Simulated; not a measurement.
Consider HfRu.

The calculation's input:

```
crystal:
  lattice:
    - [3.2481724441, 0.0, 0.0]
    - [0.0, 4.5936095234, 0.0]
    - [0.0, 2.2968047617, 2.2968047617]
  atoms:
    - { symbol: Hf, position: [0.0, 0.0, 0.0] }
    - { symbol: Ru, position: [0.5, 0.5, 0.0] }
basis:
  ecutwfc: 420
kpoints:
  mp_grid: { grid: [11, 8, 15] }
hamiltonian:
  xc: pbe
scf:
  occupations: { method: gaussian, width: 0.1 }
output:
  forces: true
  stress: true
  eigenvalues: true
  write_density: true
  write_potential: true
  elf: true
  volumetric_format: npy
```

Run with:

```sh
dft run input.yaml --threads 2 --pin off --max-ram 6144MiB --backend cpu --events-out ev --progress --plain --runs-dir out
```

Below, planes, directions and counts refer to the conventional cell (a = 3.25 Å, b = 3.25 Å, c = 3.25 Å, α = 90.00°, β = 90.00°, γ = 90.00°).

Space group Pm-3m; computed without spin polarisation.

The calculation used DFT PBE, scalar-relativistic, plane waves, PAW.

Q: Predict the valence pseudo-density and electron localisation function between the atoms.

A: Hf–Ru (2.81 Å): the density is about 0.31 e/Å³ at the midpoint; the ELF is about 0.25 at the midpoint; no localised pair shows between them.

Q: Does the calculation make it a metal, or give it a gap?

A: It is gapless in this calculation (a metal or semimetal).

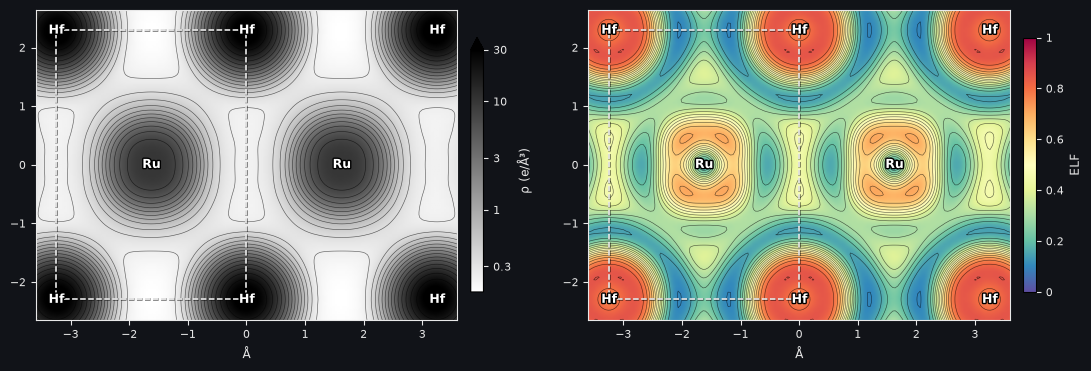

Computed valence pseudo-density and electron localisation function on the (011̄) plane of the conventional cell, in this order. 

In a PAW calculation such maps are meaningful between the atoms, not at the nuclei.

Cost: the PBE single point behind this (2 atoms in its input) took 5 s on 2 threads of Intel Xeon 6975P-C (Granite Rapids), with a peak memory of 0.6 GiB. The host was shared with other jobs. The program was a development build.
